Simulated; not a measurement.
# Single-point calculation of CrSBr

The run: single-point calculation of CrSBr (Pmmn, 6 atoms in the cell). Method and program: DFT PBE, scalar-relativistic, plane waves, PAW, spin-polarised.

The structure derives from a Materials Project entry. It belongs to a series of runs on one base structure; here: antiferromagnetic in the cell, signs +-. Figures and captions count atoms from 1; the log counts them from 0 in places.

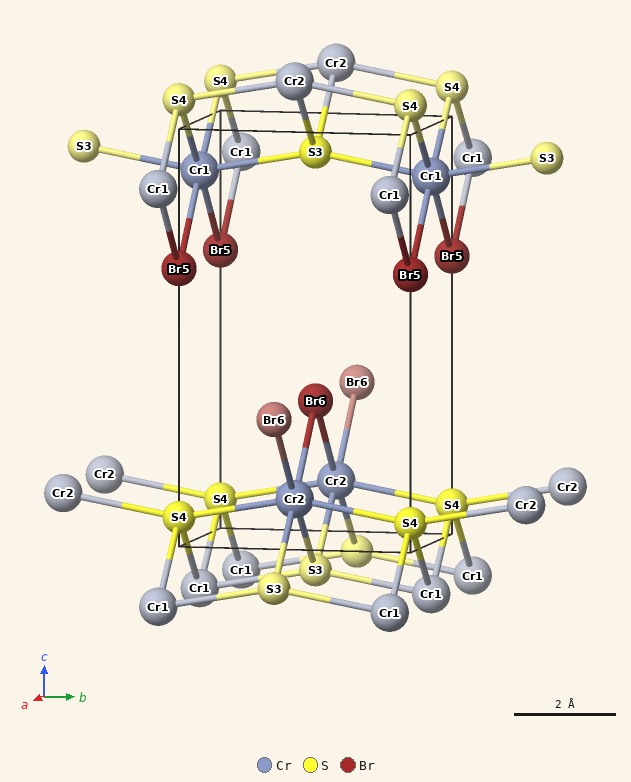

Fig. 1: The structure as given in the input (ball-and-stick view of the cell of the calculation, seen slightly off an axis; neighbours outside the cell are drawn fainter; atoms are numbered from 1 in the order of the input). Near neighbours in the crystal (not all of them lie inside the picture): Cr has 2 Br at 2.51 Å and 4 S at 2.39 to 2.42 Å; S has 4 Cr at 2.39 to 2.42 Å; Br has 2 Cr at 2.51 Å.

## The input
```yaml
crystal:
  lattice:
    - [3.54045614, 0.0, 0.0]
    - [0.0, 4.75547185, 0.0]
    - [0.0, 0.0, 8.39404235]
  atoms:
    - { symbol: Cr, position: [0.5, 0.0, 0.8787434], spin: 3.0 }
    - { symbol: Cr, position: [0.0, 0.5, 0.1212566], spin: -3.0 }
    - { symbol: S, position: [0.5, 0.5, 0.92950143] }
    - { symbol: S, position: [0.0, 0.0, 0.07049857] }
    - { symbol: Br, position: [0.0, 0.0, 0.66595786] }
    - { symbol: Br, position: [0.5, 0.5, 0.33404214] }
basis:
  ecutwfc: 420
kpoints:
  mp_grid: { grid: [10, 8, 4] }
hamiltonian:
  xc: pbe
scf:
  occupations: { method: gaussian, width: 0.02 }
output:
  forces: true
  stress: true
  eigenvalues: true
  populations: true
magnetization:
  spin_polarized: true
```

Launch command:
```bash
dft run input.yaml --threads 1 --pin off --max-ram 2560MiB --backend cpu --events-out ev --progress --plain --runs-dir out
```

## What the program printed
```
Engine: dft, aarch64-unknown-linux-gnu
Pseudopotentials: kind: paw
Pseudopotential: Cr, paw, valence charge 14, recommended cutoff 420 eV (normal), Cr.paw
Pseudopotential: S, paw, valence charge 6, recommended cutoff 420 eV (normal), S.paw
Pseudopotential: Br, paw, valence charge 7, recommended cutoff 420 eV (normal), Br.paw
Functional definition: PBE
  parameter kappa = 0.804
  parameter beta = 0.06672455060314922
  exchange = pbe_x(kappa = kappa, mu = beta*pi^2/3)
  correlation = pbe_c(beta = beta)
Crystal: 6 atoms, lattice volume = 141.327 Å³
Basis set: ecut = 420 eV, 2721 PW (Γ), exchange–correlation on 48×64×120 points (8 copies of the dense FFT grid, shifted against one another)
Bands: 36, of which v1, the nominal top of the filled ones, is band 27 counted from 1 (26 counted from 0)
Symmetry: 4 space group operations
Space group: Pmm2 (ITA 25), of the structure as read, at distance tolerance 5.2e-5 Å
Magnetic group: BNS 59.408 (UNI 506), of the structure as read, at distance tolerance 5.2e-5 Å
k-points: 90 of 320 (time reversal used)
Non-local potential: Cr, projectors of the file, l = 0: 3, l = 1: 2, l = 2: 3, l = 3: 1
Non-local potential: S, projectors of the file, l = 0: 2, l = 1: 2, l = 2: 2
Non-local potential: Br, projectors of the file, l = 0: 2, l = 1: 2, l = 2: 2
PAW form: soft (Blöchl's): semilocal exchange-correlation on the pseudo side does not see the compensation charge
PAW one-centre angular grid: Cr, 590 points (default); XC on 64 Gauss nodes
PAW one-centre angular grid: S, 110 points (default); XC on 64 Gauss nodes
PAW one-centre angular grid: Br, 110 points (default); XC on 64 Gauss nodes
Initial density: superposition of atomic densities (chi_scale 0.1, normalization cell, long waves kept (reshape's long-wave potential 0.92 eV rms))
Starting moments: Σ|m| = 6 μB on 2 of 6 sites
Starting magnetic order: antiferromagnet; an inversion exchanges its spin sublattices: spin-degenerate at every k-point
Initial wavefunctions: pseudopotential atomic-orbital guess
Functional: x = pbe(κ = 0.804, μ = 0.2195149727645171), c = pbe(β = 0.06672455060314922)
SCF iter   1: F=—  HF=-14137.144679 eV  |F-HF|=—  |Δ(HF+E_count)|=         —  Δρ=4.29e-2 (↑4.29e-2 ↓4.29e-2)  dr2=5.32e1  dr2_m=4.75e-1  M=0.000 μB ∫|m|=6.527 μB  β_m=0.30  ethr=3.10e-3  ⟨swp⟩=9.1  Hψ=33069  notcnv=0
Mixer restart at iter 1: flushing history
preconditioner: auto → Resta (q_TF=auto, 2.324 Å⁻¹)  ε∞=7.0  [insulator: Δε(μ)=0.062 eV  Ē_g=7.859 eV  σ=0.020 eV  W_gap=0.96  n_scr=30 (ndim 8)  ℏωp=19.3 eV  f_vac=0.092  D(μ)=0.14/eV (n_scr^D=0)  ε∞_Penn≈7.0]
spin=Collinear: Resta preconditioning applied to the charge; magnetization (m = ρ↑ − ρ↓) channel mixes plain (no charge-response kernel on spin).
SCF iter   2: F=—  HF=-14131.923123 eV  |F-HF|=—  |Δ(HF+E_count)|=    5.22e0  Δρ=2.25e-2 (↑2.25e-2 ↓2.25e-2)  dr2=9.14e0  dr2_m=2.09e-1  M=0.000 μB ∫|m|=6.327 μB  β_m=0.38  ethr=3.10e-3  ⟨swp⟩=3.2  Hψ=13271  notcnv=0  defer=358
preconditioner: auto → Kerker (q_TF=auto, 2.324 Å⁻¹)  [metal: Δε(μ)=0.014 eV  Ē_g=7.939 eV  σ=0.020 eV  W_gap=0.39  n_scr=30 (ndim 8)  ℏωp=19.3 eV  f_vac=0.076  D(μ)=1.88/eV (n_scr^D=10)]
spin=Collinear: Kerker preconditioning applied to the charge; magnetization (m = ρ↑ − ρ↓) channel mixes plain (no charge-response kernel on spin).
SCF iter   3: F=—  HF=-14130.829514 eV  |F-HF|=—  |Δ(HF+E_count)|=    1.09e0  Δρ=1.33e-2 (↑1.33e-2 ↓1.33e-2)  dr2=2.02e0  dr2_m=1.32e-1  M=0.000 μB ∫|m|=6.432 μB  β_m=0.45  ethr=3.10e-3  ⟨swp⟩=2.5  Hψ=11836  notcnv=0  defer=360
SCF iter   4: F=—  HF=-14130.546710 eV  |F-HF|=—  |Δ(HF+E_count)|=   2.83e-1  Δρ=5.68e-3 (↑5.67e-3 ↓5.68e-3)  dr2=3.30e-1  dr2_m=1.60e-2  M=0.000 μB ∫|m|=6.428 μB  β_m=0.59  ethr=3.10e-3  ⟨swp⟩=2.1  Hψ=9388  notcnv=0  defer=360
SCF iter   5: F=—  HF=-14130.485123 eV  |F-HF|=—  |Δ(HF+E_count)|=   6.16e-2  Δρ=2.10e-3 (↑2.10e-3 ↓2.09e-3)  dr2=5.27e-2  dr2_m=4.13e-4  M=0.000 μB ∫|m|=6.414 μB  β_m=0.79  ethr=6.11e-4  ⟨swp⟩=2.1  Hψ=10008  notcnv=0  defer=360
SCF iter   6: F=—  HF=-14130.490532 eV  |F-HF|=—  |Δ(HF+E_count)|=   5.41e-3  Δρ=1.02e-3 (↑9.81e-4 ↓1.02e-3)  dr2=2.22e-2  dr2_m=8.72e-5  M=0.000 μB ∫|m|=6.411 μB  β_m=0.90  ethr=9.75e-5  ⟨swp⟩=2.0  Hψ=11853  notcnv=0  defer=360
SCF iter   7: F=—  HF=-14130.493598 eV  |F-HF|=—  |Δ(HF+E_count)|=   3.07e-3  Δρ=4.89e-4 (↑4.89e-4 ↓4.26e-4)  dr2=3.60e-3  dr2_m=4.87e-5  M=0.000 μB ∫|m|=6.407 μB  β_m=0.90  ethr=4.11e-5  ⟨swp⟩=2.0  Hψ=10116  notcnv=0  defer=360
SCF iter   8: F=—  HF=-14130.493884 eV  |F-HF|=—  |Δ(HF+E_count)|=   2.86e-4  Δρ=2.84e-4 (↑2.82e-4 ↓2.84e-4)  dr2=6.33e-4  dr2_m=2.45e-5  M=0.000 μB ∫|m|=6.405 μB  β_m=0.85  ethr=6.66e-6  ⟨swp⟩=2.1  Hψ=10277  notcnv=0  defer=360
SCF iter   9: F=—  HF=-14130.493916 eV  |F-HF|=—  |Δ(HF+E_count)|=   3.15e-5  Δρ=1.73e-4 (↑1.73e-4 ↓1.40e-4)  dr2=1.81e-4  dr2_m=7.48e-6  M=0.000 μB ∫|m|=6.406 μB  β_m=0.80  ethr=1.17e-6  ⟨swp⟩=2.4  Hψ=11075  notcnv=0  defer=360
SCF iter  10: F=—  HF=-14130.493941 eV  |F-HF|=—  |Δ(HF+E_count)|=   2.55e-5  Δρ=5.26e-5 (↑4.24e-5 ↓5.26e-5)  dr2=1.34e-5  dr2_m=4.15e-7  M=0.000 μB ∫|m|=6.406 μB  β_m=0.90  ethr=3.35e-7  ⟨swp⟩=2.0  Hψ=9024  notcnv=0  defer=360
SCF iter  11: F=—  HF=-14130.494054 eV  |F-HF|=—  |Δ(HF+E_count)|=   1.13e-4  Δρ=1.79e-5 (↑1.60e-5 ↓1.79e-5)  dr2=1.33e-6  dr2_m=7.21e-8  M=0.000 μB ∫|m|=6.405 μB  β_m=0.88  ethr=2.48e-8  ⟨swp⟩=2.1  Hψ=10279  notcnv=0  defer=360
SCF iter  12: F=—  HF=-14130.494055 eV  |F-HF|=—  |Δ(HF+E_count)|=   6.92e-7  Δρ=4.33e-6 (↑4.33e-6 ↓4.15e-6)  dr2=1.45e-7  dr2_m=1.83e-9  M=0.000 μB ∫|m|=6.405 μB  β_m=0.94  ethr=2.46e-9  ⟨swp⟩=2.0  Hψ=10298  notcnv=0  defer=360
SCF iter  13: F=—  HF=-14130.494055 eV  |F-HF|=—  |Δ(HF+E_count)|=   2.13e-7  Δρ=4.63e-6 (↑4.40e-6 ↓4.63e-6)  dr2=1.37e-7  dr2_m=2.54e-9  M=0.000 μB ∫|m|=6.405 μB  β_m=0.97  ethr=2.68e-10  ⟨swp⟩=2.1  Hψ=9669  notcnv=0  defer=360
SCF iter  14: F=-14130.494055 eV  HF=-14130.494055 eV  |F-HF|=9.99e-9  |Δ(HF+E_count)|=   9.46e-9  Δρ=1.83e-6 (↑1.48e-6 ↓1.83e-6)  dr2=1.99e-8  dr2_m=2.69e-10  M=0.000 μB ∫|m|=6.405 μB  ethr=1.85e-10  ⟨swp⟩=12.4  Hψ=32668  notcnv=0
SCF 1 converged in 14 iterations: F = -14130.494055 eV  dr2 = 1.99e-8
  greatest PAW one-centre occupation: 1.000 electrons in one spin orbital (limit 2), on the Cr atom at site 1 (counted from 0), in its partial waves of l = 0
```

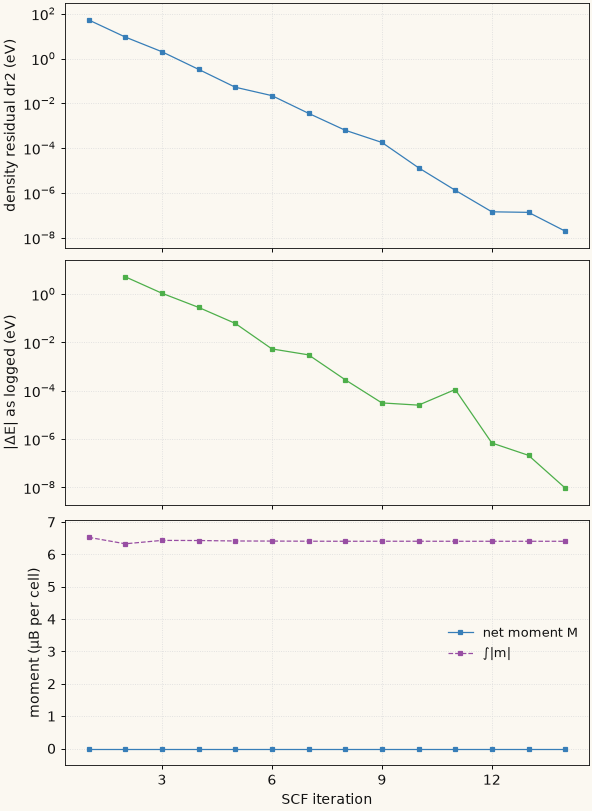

Fig. 2: Convergence of the self-consistent field: density residual dr2, size of the energy change and magnetic moment against the SCF iteration. The residual falls at every step. The net moment stays at 0.0 μB per cell.

```
WARN: an SCF from ferromagnetic starting moments (-3.00, -3.00, 0.00, 0.00, 0.00, 0.00 Bohr magnetons, atom by atom) was not made, by what the run has read of turns of its moments that order reads lower: the deck asks for what bars it, or types moments that do (magnetization.spin_polarized, in the input reference, names some of the keys), or the run goes by scf.lower_state_search: light, the default, which as a rule tries one only behind a close that has lost an order of both signs, or on which an open d or half-filled 4f shell of a PAW file has lost a moment that was set nearer to Hund's than to what is left; or, under a Hubbard U, one that names an f shell that the input leaves bare beside given moments, or a larger moment for a shell of low spin that is given one. standard, with a start from the atoms, tries one behind each close (in a relaxation, ahead of its steps or at their end). To set out from that order, type those moments (crystal.atoms[].spin; where shells were raised to Hund's moment, beside crystal.symmetry.detect: false) under scf.lower_state_search: light. The bands of the close that named these starting moments, or of the one ahead of a search that led to it (under cold or Methfessel-Paxton smearing those of the Gaussian ahead of it) read a cost of -100.50 meV for the turn to them, carried on from a small turn (-100.50 by the pairs of d shells alone)
SCF converged after 14 iterations
Magnetization: 0.0000 μB (27.0000 up, 27.0000 down)
Absolute magnetization: 6.4009 μB (∫|ρ↑−ρ↓|, with the PAW one-centre terms)
Spin contamination: 3.0601 ħ² per cell (⟨S²⟩ above its minimum at these occupations)
Per-site moments (μB) at R_I (Å): [(2.6310927091470755, 0.9869464738661129), (-2.631095421502426, 0.9869464738661129), (0.019100275425611567, 0.9869464738661129), (-0.01909979299482533, 0.9869464738661129), (0.0012510345230161263, 1.0373346386238878), (-0.001250905603331534, 1.0373346386238878)]
Free energy (F): -14130.494055 eV
Harris-Foulkes:  -14130.494055 eV  (|F-HF|=9.99e-9)
Internal energy: -14130.494055 eV  (E = F + TS)
E sigma→0 (E₀):  -14130.494055 eV
Fermi energy:    5.704461 eV
--- Per-component energies (eV) ---
  E_band       = -686.125728
  E_kinetic    = 1161.849756
  E_local      = -6830.227319  (includes V_loc(G=0)·N_el)
  E_nonlocal   = 360.676816
  E_hartree    = 2935.985766
  E_xc         = -999.524527
  E_vxc        = -734.162269  (∫ρ·V_xc dr)
  E_paw        = -8088.004748  (= ΣΔE_a)
  E_vpaw       = -516.224039  (= ΣTr[D̂ρ^β])
  E_aug_tail   = 0.000752  (compensation charges beyond the density's cutoff)
  E_ewald      = -2671.250551
  E_smearing   = -0.000000  (= −TS)
  E_closure    = -0.000000  (closes the sum)
  Σ components = -14130.494055   (vs F -14130.494055, Δ=0.00e0)
--- Forces (eV/Å), atoms counted from 1 ---
  atom   1  Cr     0.00000000     0.00000000     0.08785399
  atom   2  Cr     0.00000000     0.00000000    -0.08784250
  atom   3  S      0.00000000     0.00000000     0.11238758
  atom   4  S      0.00000000     0.00000000    -0.11237575
  atom   5  Br     0.00000000     0.00000000     0.01748009
  atom   6  Br     0.00000000     0.00000000    -0.01748113
  max |Σ_I F_I| component: 2.23e-5 eV/Å
--- Stress (GPa, compression-positive) ---
        0.064699       0.000000       0.000000
        0.000000       0.356790       0.000000
        0.000000       0.000000       0.168492
  P = ⅓ Tr σ = 0.1967 GPa (1.967 kbar)
--- Band table (eV; the first three rows and the last of 180) ---
  k-point 0 ↑: bands = ["-67.1743", "-64.2595", "-38.5652", "-38.5134", "-38.4911", "-35.6915", "-35.6573", "-35.6243", "-9.4052", "-9.1208", "-7.9847", "-6.3783", "0.3522", "0.8066", "1.4942", "2.1327", "2.7431", "2.8793", "2.9081", "3.1296", "3.4787", "4.0685", "4.2242", "4.6323", "4.7203", "4.9237", "5.3921", "6.0219", "7.0205", "7.3181", "7.5483", "7.6071", "7.8747", "8.5376", "10.4785", "10.7794"]
  k-point 1 ↑: bands = ["-67.1743", "-64.2595", "-38.5652", "-38.5134", "-38.4911", "-35.6915", "-35.6573", "-35.6243", "-9.3693", "-9.1687", "-7.9711", "-6.3782", "0.3541", "0.6992", "1.6664", "2.1347", "2.6833", "2.8506", "2.9855", "3.2026", "3.5311", "3.8970", "4.2242", "4.5545", "4.7190", "4.8857", "5.3738", "6.0183", "7.0331", "7.3181", "7.5586", "7.6320", "7.8862", "8.5459", "10.7863", "11.0277"]
  k-point 2 ↑: bands = ["-67.1743", "-64.2596", "-38.5652", "-38.5134", "-38.4911", "-35.6915", "-35.6573", "-35.6243", "-9.2884", "-9.2612", "-7.9579", "-6.3781", "0.3561", "0.6202", "1.8074", "2.1367", "2.6365", "2.8250", "3.1731", "3.2630", "3.5822", "3.5935", "4.2243", "4.5073", "4.7176", "4.8460", "5.3552", "6.0170", "7.0423", "7.3181", "7.5688", "7.6543", "7.8978", "8.5543", "11.0613", "11.6447"]
  k-point 89 ↓: bands = ["-67.1736", "-64.2586", "-38.5648", "-38.5110", "-38.5074", "-35.6882", "-35.6569", "-35.6443", "-8.8215", "-8.8133", "-6.7526", "-6.7248", "-0.2655", "-0.1876", "1.3437", "1.4225", "2.1797", "2.2020", "2.2309", "2.5844", "2.6416", "2.7494", "3.6842", "3.7222", "4.7114", "4.7687", "5.0323", "6.7406", "7.6710", "7.8789", "8.0374", "8.1443", "8.6742", "9.1169", "12.1337", "12.3387"]
--- Löwdin populations: 6 sites ---
  site symbol       q [e]    m [muB]
     0     Cr     13.2911     2.9607
     1     Cr     13.2911    -2.9607
     2      S      6.3481     0.0305
     3      S      6.3481    -0.0305
     4     Br      7.2048     0.0195
     5     Br      7.2048    -0.0195
  spilling = 0.005778 (of n_electrons = 54.000000)
```

## File populations.tsv
```
# site	symbol	l	j	q_up	q_dn
# orbitals = lowdin
# n_electrons = 54.000000
# spilling = 0.005778
0	Cr	0_3S	-	0.997344	0.997578
0	Cr	0_4S	-	0.274413	0.252359
0	Cr	1_3P	-	2.997856	2.998244
0	Cr	2_3D	-	3.856293	0.917039
1	Cr	0_3S	-	0.997578	0.997344
1	Cr	0_4S	-	0.252359	0.274413
1	Cr	1_3P	-	2.998244	2.997856
1	Cr	2_3D	-	0.917045	3.856299
2	S	0_3S	-	0.867932	0.867704
2	S	1_3P	-	2.321350	2.291079
3	S	0_3S	-	0.867704	0.867932
3	S	1_3P	-	2.291080	2.321351
4	Br	0_4S	-	0.943028	0.939827
4	Br	1_4P	-	2.669139	2.652816
5	Br	0_4S	-	0.939827	0.943028
5	Br	1_4P	-	2.652814	2.669137
```

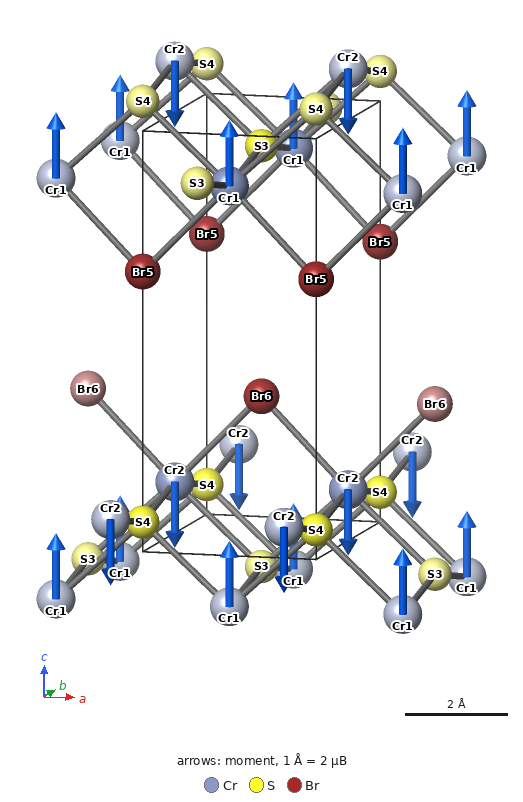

Fig. 3: Magnetic moments of the sites as blue arrows (ball-and-stick view of the cell of the calculation, seen slightly off an axis; neighbours outside the cell are drawn fainter; atoms are numbered from 1 in the order of the input); small moments hardly show. The run is collinear, so the axis drawn is arbitrary. Site moments: Cr2 (−2.63 μB); Cr1 (2.63 μB). They are counted near the atoms and needn't add up to the moment of the cell.

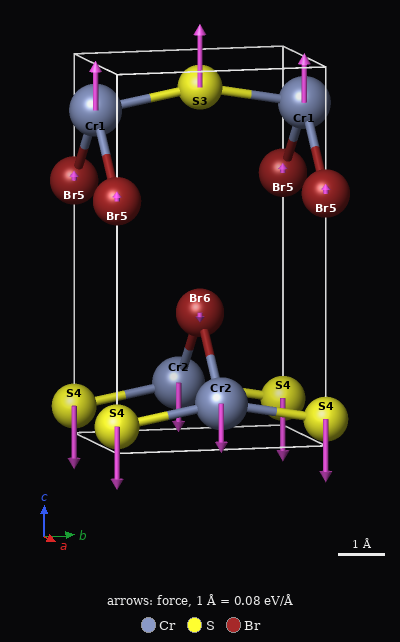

Fig. 4: Forces on the atoms as pink arrows (ball-and-stick view of the cell of the calculation, seen slightly off an axis; atoms are numbered from 1 in the order of the input). The largest act on S3, S4 (0.11 eV/Å); Cr1, Cr2 (0.09 eV/Å). The geometry is not a stationary point of this energy.

## Results in brief

```tsv
quantity	value
outcome	converged
space group (tolerance 0.01 Å)	Pmmn (59)
electrons treated	54
free energy	−14130.4941 eV
Fermi energy	5.704 eV
gap on the k-point mesh	0.62 eV
net moment of the cell	0.00 μB
integrated absolute moment	6.40 μB
pressure	0.20 GPa
largest force (length of the vector)	0.112 eV/Å
hardware	1 thread of Arm Neoverse V2, 24 GiB of memory available, shared host
wall time	2.2 min
peak memory	0.85 GiB
```

## Remarks

The electronic state found may not be the lowest one. The program warns: another magnetic order may lie lower. Semilocal DFT without U tends to delocalise the d electrons of such compounds and to underestimate the gap.
